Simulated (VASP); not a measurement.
# Electron bands of PbS, by element

Galena (PbS), cubic, space group Fm3̄m (No. 225); a = 5.931 Å. Calculated in VASP with the PBE functional (6 × 6 × 6 k-points). The size of the dots shows how much of each state lies on each element, as shares of the weight projected on atoms.

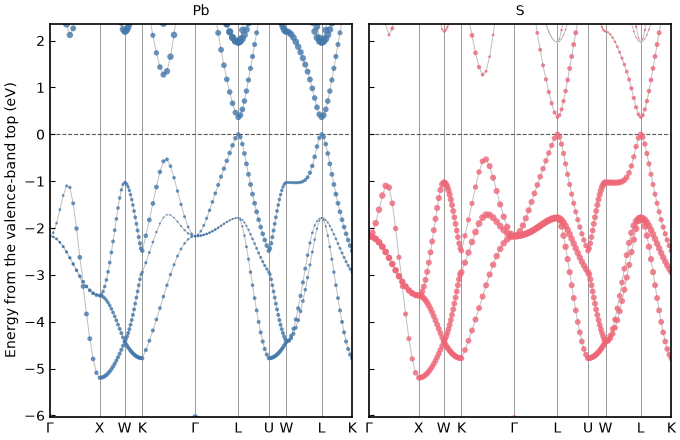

At the valence-band top, at L, 61 % of the weight lies on S and 39 % on Pb. At the conduction-band bottom, at L, 72 % of the weight lies on Pb and 28 % on S. Both band edges lie at L on this path. The gap is 0.37 eV and direct on this path, to within 0.01 eV. Spin–orbit coupling is left out; with Pb in the crystal it would split and shift some of these bands, gaps included.

The run (VASP, SCF and bands, PBE, PbS, 2 atoms, k-mesh 6×6×6, cutoff 400 eV) took 42 s on 2 MPI ranks of Intel Xeon Platinum 8488C (Sapphire Rapids), shared host.
